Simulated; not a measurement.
**Molecular dynamics, with input and output: C2H6AlFO (part 1 of 2)**

The run: molecular dynamics of C2H6AlFO. Method and program: UKS revPBE-d3bj/def2-SVP.

The geometry comes from this level: PBE0-D4/def2-TZVP.

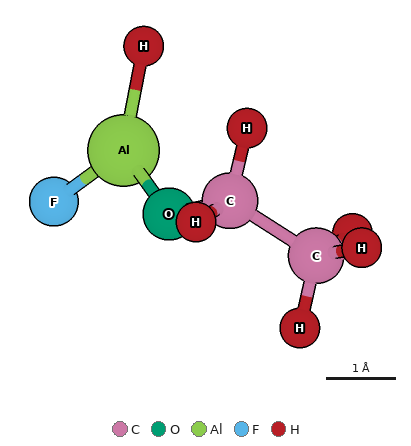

Fig. 1: The starting structure (ball-and-stick view, seen at an oblique angle). Sticks mark near contacts. Bond lengths as drawn: Al–F 1.64 Å, Al–H 1.57 Å, Al–O 1.67 Å, C–C 1.51 Å, C–H 1.09 to 1.10 Å and C–O 1.40 Å.

## The input
```yaml
crystal:
  periodic: [false, false, false]
  atoms:
    - {symbol: C, position_ang: [-0.718652, 0.003860, 1.482090]}
    - {symbol: C, position_ang: [0.262251, 0.601214, 0.499410]}
    - {symbol: O, position_ang: [-0.117899, 0.319558, -0.821727]}
    - {symbol: Al, position_ang: [0.499557, -0.550611, -2.110136]}
    - {symbol: F, position_ang: [-0.385732, -0.578074, -3.495006]}
    - {symbol: H, position_ang: [-0.443866, 0.269271, 2.506154]}
    - {symbol: H, position_ang: [-1.726825, 0.374225, 1.286137]}
    - {symbol: H, position_ang: [-0.733453, -1.086116, 1.403793]}
    - {symbol: H, position_ang: [1.274082, 0.225950, 0.706921]}
    - {symbol: H, position_ang: [0.293913, 1.690092, 0.622342]}
    - {symbol: H, position_ang: [1.861924, -1.326367, -2.059477]}
basis:
  gaussian: {orbitals: def2-SVP}
magnetization: {spin_polarized: true, initial_magnetization: 0}
hamiltonian: {xc: {name: revPBE}, dispersion: d3bj}
md: {timestep: 1 fs, n_steps: 30, ensemble: nve, temperature: 300, initial_velocities: maxwell_boltzmann, seed: 297}
```

Hardware: 4 threads of Intel Xeon, 15 GiB of memory available, shared host.

Run as:
```bash
dft run in.yaml --threads 4 --pin off --events-out ev --progress --plain --max-ram 10444MiB
```

## The program's output
```
Functional definition: revPBE
  name "revPBE"
  cite "Zhang & Yang, Phys. Rev. Lett. 80, 890 (1998) doi:10.1103/PhysRevLett.80.890"
  cite "Perdew, Burke & Ernzerhof, Phys. Rev. Lett. 77, 3865 (1996) doi:10.1103/PhysRevLett.77.3865"
  parameter kappa = 1.245
  parameter beta = 0.06672455060314922
  exchange = pbe_x(kappa = kappa, mu = beta*pi^2/3)
  correlation = pbe_c(beta = beta)
1148 factors; their error is unknown
mean field evaluation 1: about -13513.1104 eV, gradient 5.2e1 eV
mean field evaluation 2: about -13464.0758 eV, gradient 1.2e2 eV
mean field evaluation 4: about -13524.2807 eV, gradient 8.3e0 eV
mean field evaluation 8: about -13524.5208 eV, gradient 2.1e-1 eV
mean field evaluation 16: about -13524.4625 eV, gradient 6.2e-5 eV
mean field -13524.46250905 eV, -497.0148299976 hartree, gradient 1.0e-5 eV, S^2 0.000000; 0 other end points of the search recorded, 0 dependent functions left out
the calculation of the forces begins
reference -13524.46256132 eV, -497.0148319184 hartree; 24, 24 occupied and 80, 80 virtual orbitals, 1148 factors
md step     0: t =     0.00 fs  T =   300.0 K  F+E_penalty+E_count = -13524.91565125 eV  E_kin = 0.349002 eV  conserved = -13524.56664925 eV  (30 SCF iters)
these checks for a lower state are left out or cut short: starts, cluster_reference, orbital_swaps, neighbouring_geometries, increment
1148 factors; their error is unknown
mean field -13524.43236050 eV, -497.0137220587 hartree, gradient 1.2e-5 eV, S^2 0.000000; 0 other end points of the search recorded, 0 dependent functions left out
the calculation of the forces begins
reference -13524.43241274 eV, -497.0137239786 hartree; 24, 24 occupied and 80, 80 virtual orbitals, 1148 factors
md step     1: t =     1.00 fs  T =   277.6 K  F+E_penalty+E_count = -13524.88576381 eV  E_kin = 0.322904 eV  conserved = -13524.56286023 eV  (32 SCF iters, 3 dispersion substeps)
[... from here on the SCF iterations and repeated set-up lines of each step are left out, up to the last step ...]
md step     2: t =     2.00 fs  T =   215.0 K  F+E_penalty+E_count = -13524.80806222 eV  E_kin = 0.250061 eV  conserved = -13524.55800106 eV  (32 SCF iters, 3 dispersion substeps)
md step     3: t =     3.00 fs  T =   169.2 K  F+E_penalty+E_count = -13524.75330714 eV  E_kin = 0.196882 eV  conserved = -13524.55642469 eV  (32 SCF iters, 3 dispersion substeps)
md step     4: t =     4.00 fs  T =   164.2 K  F+E_penalty+E_count = -13524.74814196 eV  E_kin = 0.190984 eV  conserved = -13524.55715820 eV  (32 SCF iters, 3 dispersion substeps)
md step     5: t =     5.00 fs  T =   190.7 K  F+E_penalty+E_count = -13524.78123095 eV  E_kin = 0.221878 eV  conserved = -13524.55935339 eV  (32 SCF iters, 3 dispersion substeps)
md step     6: t =     6.00 fs  T =   218.5 K  F+E_penalty+E_count = -13524.81700618 eV  E_kin = 0.254192 eV  conserved = -13524.56281376 eV  (32 SCF iters, 3 dispersion substeps)
md step     7: t =     7.00 fs  T =   209.5 K  F+E_penalty+E_count = -13524.80743362 eV  E_kin = 0.243749 eV  conserved = -13524.56368459 eV  (32 SCF iters, 3 dispersion substeps)
md step     8: t =     8.00 fs  T =   167.1 K  F+E_penalty+E_count = -13524.75192547 eV  E_kin = 0.194428 eV  conserved = -13524.55749774 eV  (32 SCF iters, 3 dispersion substeps)
md step     9: t =     9.00 fs  T =   161.1 K  F+E_penalty+E_count = -13524.74186416 eV  E_kin = 0.187453 eV  conserved = -13524.55441121 eV  (31 SCF iters, 3 dispersion substeps)
md step    10: t =    10.00 fs  T =   218.8 K  F+E_penalty+E_count = -13524.81654983 eV  E_kin = 0.254524 eV  conserved = -13524.56202600 eV  (33 SCF iters, 3 dispersion substeps)
md step    11: t =    11.00 fs  T =   264.4 K  F+E_penalty+E_count = -13524.87334256 eV  E_kin = 0.307602 eV  conserved = -13524.56574012 eV  (33 SCF iters, 3 dispersion substeps)
md step    12: t =    12.00 fs  T =   248.4 K  F+E_penalty+E_count = -13524.85099760 eV  E_kin = 0.288979 eV  conserved = -13524.56201861 eV  (31 SCF iters, 3 dispersion substeps)
md step    13: t =    13.00 fs  T =   203.0 K  F+E_penalty+E_count = -13524.79442148 eV  E_kin = 0.236108 eV  conserved = -13524.55831347 eV  (32 SCF iters, 3 dispersion substeps)
md step    14: t =    14.00 fs  T =   172.2 K  F+E_penalty+E_count = -13524.75784074 eV  E_kin = 0.200280 eV  conserved = -13524.55756116 eV  (32 SCF iters, 3 dispersion substeps)
md step    15: t =    15.00 fs  T =   168.9 K  F+E_penalty+E_count = -13524.75479075 eV  E_kin = 0.196498 eV  conserved = -13524.55829244 eV  (32 SCF iters, 3 dispersion substeps)
md step    16: t =    16.00 fs  T =   183.4 K  F+E_penalty+E_count = -13524.77324338 eV  E_kin = 0.213367 eV  conserved = -13524.55987684 eV  (32 SCF iters, 3 dispersion substeps)
md step    17: t =    17.00 fs  T =   192.7 K  F+E_penalty+E_count = -13524.78675024 eV  E_kin = 0.224232 eV  conserved = -13524.56251789 eV  (32 SCF iters, 3 dispersion substeps)
md step    18: t =    18.00 fs  T =   168.8 K  F+E_penalty+E_count = -13524.75937574 eV  E_kin = 0.196357 eV  conserved = -13524.56301878 eV  (31 SCF iters, 3 dispersion substeps)
md step    19: t =    19.00 fs  T =   117.8 K  F+E_penalty+E_count = -13524.69473456 eV  E_kin = 0.137071 eV  conserved = -13524.55766350 eV  (32 SCF iters, 3 dispersion substeps)
md step    20: t =    20.00 fs  T =   100.8 K  F+E_penalty+E_count = -13524.67234148 eV  E_kin = 0.117221 eV  conserved = -13524.55512026 eV  (32 SCF iters, 3 dispersion substeps)
md step    21: t =    21.00 fs  T =   140.9 K  F+E_penalty+E_count = -13524.72536398 eV  E_kin = 0.163921 eV  conserved = -13524.56144343 eV  (32 SCF iters, 3 dispersion substeps)
md step    22: t =    22.00 fs  T =   175.9 K  F+E_penalty+E_count = -13524.76901155 eV  E_kin = 0.204657 eV  conserved = -13524.56435491 eV  (32 SCF iters, 3 dispersion substeps)
md step    23: t =    23.00 fs  T =   166.6 K  F+E_penalty+E_count = -13524.75493975 eV  E_kin = 0.193779 eV  conserved = -13524.56116053 eV  (32 SCF iters, 3 dispersion substeps)
md step    24: t =    24.00 fs  T =   140.4 K  F+E_penalty+E_count = -13524.72164242 eV  E_kin = 0.163378 eV  conserved = -13524.55826405 eV  (32 SCF iters, 3 dispersion substeps)
md step    25: t =    25.00 fs  T =   131.8 K  F+E_penalty+E_count = -13524.71121593 eV  E_kin = 0.153359 eV  conserved = -13524.55785645 eV  (32 SCF iters, 3 dispersion substeps)
md step    26: t =    26.00 fs  T =   148.4 K  F+E_penalty+E_count = -13524.73114515 eV  E_kin = 0.172643 eV  conserved = -13524.55850185 eV  (32 SCF iters, 3 dispersion substeps)
md step    27: t =    27.00 fs  T =   180.9 K  F+E_penalty+E_count = -13524.77021756 eV  E_kin = 0.210427 eV  conserved = -13524.55979089 eV  (32 SCF iters, 3 dispersion substeps)
md step    28: t =    28.00 fs  T =   209.9 K  F+E_penalty+E_count = -13524.80631674 eV  E_kin = 0.244141 eV  conserved = -13524.56217618 eV  (32 SCF iters, 3 dispersion substeps)
md step    29: t =    29.00 fs  T =   209.8 K  F+E_penalty+E_count = -13524.80688002 eV  E_kin = 0.244014 eV  conserved = -13524.56286602 eV  (32 SCF iters, 3 dispersion substeps)
these checks for a lower state are left out or cut short: starts, cluster_reference, orbital_swaps, neighbouring_geometries, increment
1148 factors; their error is unknown
mean field -13524.32337832 eV, -497.0097170376 hartree, gradient 1.0e-5 eV, S^2 0.000000; 0 other end points of the search recorded, 0 dependent functions left out
the calculation of the forces begins
reference -13524.32343035 eV, -497.0097189497 hartree; 24, 24 occupied and 80, 80 virtual orbitals, 1148 factors
1148 factors; their error is unknown
mean field evaluation 256: about -13524.3740 eV, gradient 1.2e0 eV
mean field -13524.32337832 eV, -497.0097170376 hartree, gradient 1.3e-5 eV, S^2 0.000000; 1 other end points of the search recorded, 0 dependent functions left out
the calculation of the forces begins
reference -13524.32343035 eV, -497.0097189497 hartree; 24, 24 occupied and 80, 80 virtual orbitals, 1148 factors
md step    30: t =    30.00 fs  T =   183.1 K  F+E_penalty+E_count = -13524.77145896 eV  E_kin = 0.213019 eV  conserved = -13524.55843961 eV  (31 SCF iters, 3 dispersion substeps)
```

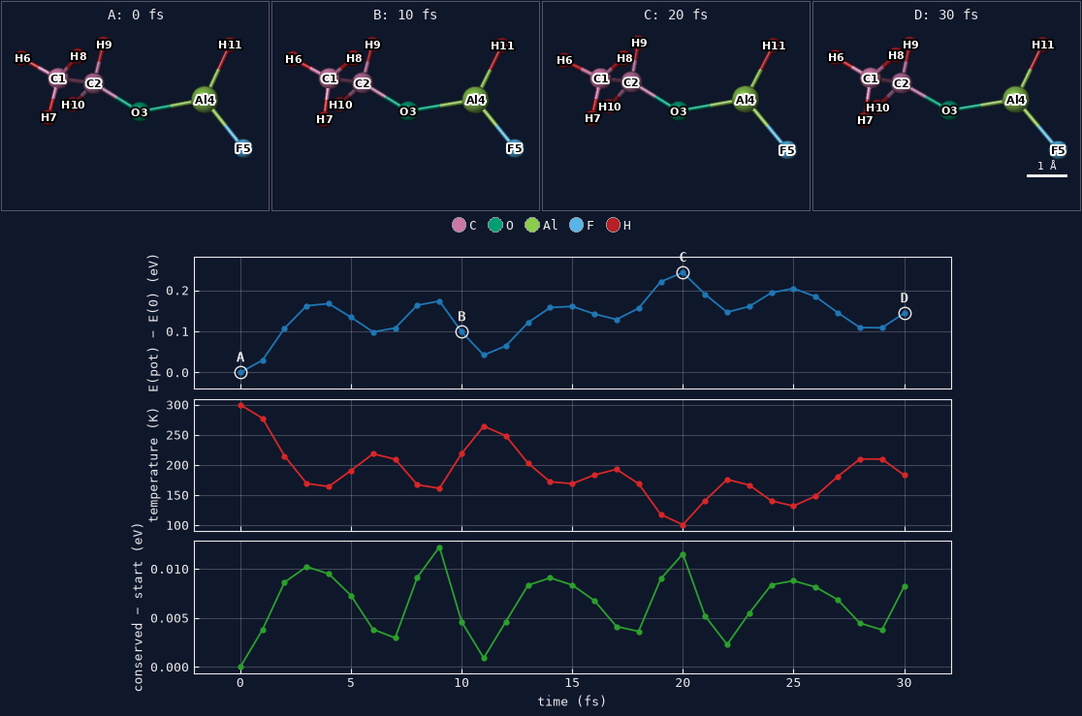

Fig. 2: Frames of the molecular dynamics (ball-and-stick, seen at a tilt) above the curves, on which the letters mark them. The trajectory kept here has 31 frames over 30 fs. The temperature starts at 300 K, ranges from 101 to 300 K and averages 164 K over the second half. The potential energy ends 0.144 eV above its first value. The conserved quantity stays within 0.012 eV. After an unweighted best fit of the last frame on the first, the root-mean-square displacement is 0.13 Å.

```
Total energy: -13524.77151099 eV, -497.0261856094 hartree
Atom 0 at    -0.738508    -0.054063     1.472815 Å, force    -0.584927    -0.200837    -2.822614 eV/Å
Atom 1 at     0.270720     0.673116     0.581875 Å, force    -0.386453     0.975510    -0.366025 eV/Å
Atom 2 at    -0.032710     0.399261    -0.779521 Å, force    -0.036248     0.003470    -0.363373 eV/Å
Atom 3 at     0.475754    -0.575537    -2.098410 Å, force    -0.460189     0.226278    -0.825108 eV/Å
Atom 4 at    -0.411168    -0.615156    -3.588466 Å, force     0.520950     0.115910     1.276074 eV/Å
Atom 5 at    -0.529204     0.106044     2.484275 Å, force     0.211381     0.476324     2.379985 eV/Å
Atom 6 at    -1.762216     0.315977     1.156266 Å, force     0.563863    -0.473145     0.534012 eV/Å
Atom 7 at    -0.635548    -1.146448     1.261533 Å, force    -0.282476     0.199774     0.087634 eV/Å
Atom 8 at     1.305325     0.361696     0.807061 Å, force     0.339851    -0.039594     0.210496 eV/Å
Atom 9 at     0.210204     1.818799     0.743326 Å, force     0.077666    -1.181807    -0.135376 eV/Å
Atom 10 at     1.837330    -1.374512    -2.080953 Å, force     0.036580    -0.101881     0.024294 eV/Å
Dipole moment:     0.171823    -0.005471     0.480940 e Å
```

## Trajectory as extended XYZ (Å, eV, eV/Å), 31 frames, from step=0 to step=30
```
11
Properties=species:S:1:pos:R:3:forces:R:3 step=0 time_fs=0.0 energy=-13524.91565 temperature=300.0
C    -0.7187    0.0039    1.4821    0.1012   0.0692   0.0157
C     0.2623    0.6012    0.4994   -0.1622  -0.1048  -0.0899
O    -0.1179    0.3196   -0.8217   -0.4783   0.4323   0.2566
Al    0.4996   -0.5506   -2.1101    0.7939  -0.4349   0.1104
F    -0.3857   -0.5781   -3.4950   -0.6303  -0.0127  -0.9623
H    -0.4439    0.2693    2.5062    0.1142   0.1198   0.5357
H    -1.7268    0.3742    1.2861   -0.5287   0.1792  -0.0932
H    -0.7335   -1.0861    1.4038   -0.0173  -0.5589  -0.0463
H     1.2741    0.2260    0.7069    0.5538  -0.1631   0.1576
H     0.2939    1.6901    0.6223    0.0448   0.5924   0.1111
H     1.8619   -1.3264   -2.0595    0.2091  -0.1185   0.0045
11
Properties=species:S:1:pos:R:3:forces:R:3 step=1 time_fs=1.0 energy=-13524.88576 temperature=277.6
C    -0.7204    0.0021    1.4770    0.7416   0.1534   1.3066
C     0.2610    0.6071    0.5030    0.5160  -0.8488  -0.0468
O    -0.1156    0.3212   -0.8158   -0.4992   0.3636  -0.0030
Al    0.4958   -0.5522   -2.1126    0.9028  -0.3468   0.4202
F    -0.3834   -0.5794   -3.4951   -0.7390  -0.0128  -1.0997
H    -0.4347    0.2675    2.5511   -0.3222  -0.2141  -0.8775
H    -1.7133    0.3802    1.2560   -0.7824   0.1998  -0.0051
H    -0.7201   -1.0913    1.3820   -0.0836  -0.3920   0.0176
H     1.2908    0.2236    0.7023    0.0473   0.0538   0.1338
H     0.2909    1.6798    0.6291    0.0675   1.1386   0.1479
H     1.8671   -1.3211   -2.0656    0.1512  -0.0947   0.0060
11
Properties=species:S:1:pos:R:3:forces:R:3 step=2 time_fs=2.0 energy=-13524.80806 temperature=215.0
C    -0.7215    0.0005    1.4730    0.9524   0.0693   1.9872
C     0.2601    0.6124    0.5066    1.1154  -1.1877   0.0133
O    -0.1136    0.3230   -0.8098   -0.5046   0.2965  -0.2382
Al    0.4924   -0.5539   -2.1148    1.0132  -0.2686   0.7027
F    -0.3813   -0.5807   -3.4957   -0.8301  -0.0124  -1.2112
H    -0.4286    0.2637    2.5877   -0.5982  -0.3939  -1.7495
H    -1.7074    0.3880    1.2257   -0.7488   0.1124   0.1297
H    -0.7075   -1.1002    1.3604   -0.1520  -0.0930   0.0963
H     1.3080    0.2218    0.6990   -0.4048   0.2514   0.1169
H     0.2886    1.6804    0.6372    0.0815   1.2880   0.1449
H     1.8738   -1.3167   -2.0717    0.0761  -0.0619   0.0079
11
Properties=species:S:1:pos:R:3:forces:R:3 step=3 time_fs=3.0 energy=-13524.75331 temperature=169.2
C    -0.7219   -0.0010    1.4705    0.7859  -0.0440   2.1226
C     0.2601    0.6166    0.5102    1.5139  -0.9921   0.0928
O    -0.1119    0.3250   -0.8039   -0.4894   0.2318  -0.4441
Al    0.4893   -0.5557   -2.1168    1.1112  -0.1968   0.9459
F    -0.3798   -0.5820   -3.4970   -0.8990  -0.0117  -1.2905
H    -0.4282    0.2561    2.6075   -0.7278  -0.4496  -2.1275
H    -1.7085    0.3969    1.1967   -0.4590  -0.0715   0.3097
H    -0.6964   -1.1100    1.3396   -0.2182   0.2245   0.1752
H     1.3213    0.2224    0.6968   -0.6938   0.3831   0.1176
H     0.2870    1.6934    0.6467    0.0817   0.9527   0.0879
H     1.8812   -1.3129   -2.0777   -0.0053  -0.0265   0.0103
11
Properties=species:S:1:pos:R:3:forces:R:3 step=4 time_fs=4.0 energy=-13524.74814 temperature=164.2
C    -0.7217   -0.0026    1.4698    0.4125  -0.1155   1.8331
C     0.2614    0.6201    0.5139    1.6592  -0.4324   0.1779
O    -0.1105    0.3271   -0.7984   -0.4521   0.1708  -0.6202
Al    0.4867   -0.5576   -2.1185    1.1831  -0.1269   1.1409
F    -0.3786   -0.5833   -3.4989   -0.9425  -0.0107  -1.3322
H    -0.4349    0.2442    2.6070   -0.7356  -0.4111  -2.0847
H    -1.7141    0.4052    1.1707   -0.0593  -0.2891   0.5017
H    -0.6874   -1.1176    1.3206   -0.2729   0.4624   0.2394
H     1.3279    0.2267    0.6957   -0.7814   0.4310   0.1359
H     0.2862    1.7155    0.6571    0.0709   0.3162  -0.0051
H     1.8885   -1.3094   -2.0836   -0.0820   0.0053   0.0132
11
Properties=species:S:1:pos:R:3:forces:R:3 step=5 time_fs=5.0 energy=-13524.78123 temperature=190.7
C    -0.7211   -0.0043    1.4705   -0.0165  -0.1523   1.1513
C     0.2640    0.6233    0.5177    1.5369   0.2104   0.2427
O    -0.1094    0.3293   -0.7932   -0.3940   0.1150  -0.7665
Al    0.4844   -0.5595   -2.1198    1.2180  -0.0554   1.2821
F    -0.3780   -0.5846   -3.5015   -0.9583  -0.0096  -1.3327
H    -0.4485    0.2284    2.5865   -0.6241  -0.2834  -1.6002
H    -1.7202    0.4107    1.1495    0.2958  -0.4708   0.6609
H    -0.6809   -1.1208    1.3039   -0.3073   0.5645   0.2774
H     1.3271    0.2351    0.6959   -0.6619   0.3928   0.1695
H     0.2861    1.7406    0.6674    0.0560  -0.3401  -0.1010
H     1.8951   -1.3058   -2.0893   -0.1446   0.0288   0.0165
11
Properties=species:S:1:pos:R:3:forces:R:3 step=6 time_fs=6.0 energy=-13524.81701 temperature=218.5
C    -0.7205   -0.0061    1.4722   -0.4246  -0.1959   0.0196
C     0.2678    0.6266    0.5218    1.1620   0.7429   0.2692
O    -0.1085    0.3316   -0.7885   -0.3183   0.0654  -0.8824
Al    0.4826   -0.5615   -2.1206    1.2090   0.0197   1.3663
F    -0.3778   -0.5859   -3.5048   -0.9458  -0.0086  -1.2902
H    -0.4681    0.2099    2.5506   -0.3803  -0.0556  -0.5779
H    -1.7235    0.4116    1.1346    0.5078  -0.5707   0.7519
H    -0.6775   -1.1186    1.2898   -0.3160   0.5119   0.2826
H     1.3200    0.2473    0.6978   -0.3483   0.2743   0.2160
H     0.2865    1.7624    0.6768    0.0410  -0.8242  -0.1754
H     1.9002   -1.3019   -2.0949   -0.1865   0.0408   0.0202
11
Properties=species:S:1:pos:R:3:forces:R:3 step=7 time_fs=7.0 energy=-13524.80743 temperature=209.5
C    -0.7203   -0.0080    1.4739   -0.7580  -0.2697  -1.5302
C     0.2725    0.6305    0.5260    0.5967   1.0806   0.2530
O    -0.1078    0.3340   -0.7843   -0.2290   0.0231  -0.9658
Al    0.4812   -0.5634   -2.1209    1.1539   0.0978   1.3928
F    -0.3781   -0.5872   -3.5087   -0.9057  -0.0074  -1.2053
H    -0.4914    0.1908    2.5093   -0.0219   0.2585   0.9723
H    -1.7220    0.4071    1.1269    0.5300  -0.5678   0.7530
H    -0.6770   -1.1115    1.2784   -0.2974   0.3127   0.2537
H     1.3095    0.2620    0.7017    0.1093   0.0940   0.2701
H     0.2873    1.7764    0.6845    0.0262  -1.0621  -0.2181
H     1.9036   -1.2977   -2.1004   -0.2041   0.0402   0.0244
11
Properties=species:S:1:pos:R:3:forces:R:3 step=8 time_fs=8.0 energy=-13524.75193 temperature=167.1
C    -0.7207   -0.0102    1.4743   -0.8768  -0.3116  -2.9738
C     0.2777    0.6352    0.5304   -0.0221   1.1744   0.2004
O    -0.1072    0.3363   -0.7807   -0.1300  -0.0097  -1.0154
Al    0.4803   -0.5653   -2.1208    1.0547   0.1772   1.3633
F    -0.3789   -0.5885   -3.5133   -0.8404  -0.0059  -1.0806
H    -0.5149    0.1742    2.4772    0.3223   0.5491   2.5377
H    -1.7154    0.3972    1.1264    0.3424  -0.4561   0.6528
H    -0.6794   -1.1015    1.2694   -0.2530  -0.0001   0.1964
H     1.3000    0.2777    0.7082    0.5905  -0.1050   0.3171
H     0.2883    1.7802    0.6901    0.0090  -1.0395  -0.2269
H     1.9050   -1.2931   -2.1055   -0.1965   0.0272   0.0289
11
Properties=species:S:1:pos:R:3:forces:R:3 step=9 time_fs=9.0 energy=-13524.74186 temperature=161.1
C    -0.7218   -0.0126    1.4724   -0.5812  -0.1918  -3.2467
C     0.2830    0.6409    0.5350   -0.4936   0.9633   0.1252
O    -0.1067    0.3387   -0.7777   -0.0245  -0.0297  -1.0317
Al    0.4797   -0.5672   -2.1201    0.9171   0.2552   1.2811
F    -0.3801   -0.5899   -3.5184   -0.7534  -0.0041  -0.9211
H    -0.5352    0.1629    2.4695    0.4409   0.6217   3.0472
H    -1.7055    0.3829    1.1322   -0.0479  -0.2435   0.4555
H    -0.6842   -1.0914    1.2623   -0.1880  -0.3605   0.1263
H     1.2962    0.2924    0.7177    0.9089  -0.2568   0.3312
H     0.2895    1.7740    0.6935   -0.0130  -0.7571  -0.2010
H     1.9046   -1.2882   -2.1104   -0.1653   0.0032   0.0340
```

Run time: the run behind this (11 atoms in its input) took 33 s on 4 threads of Intel Xeon Platinum 8488C. The machine was shared with other jobs. The program was a development build.
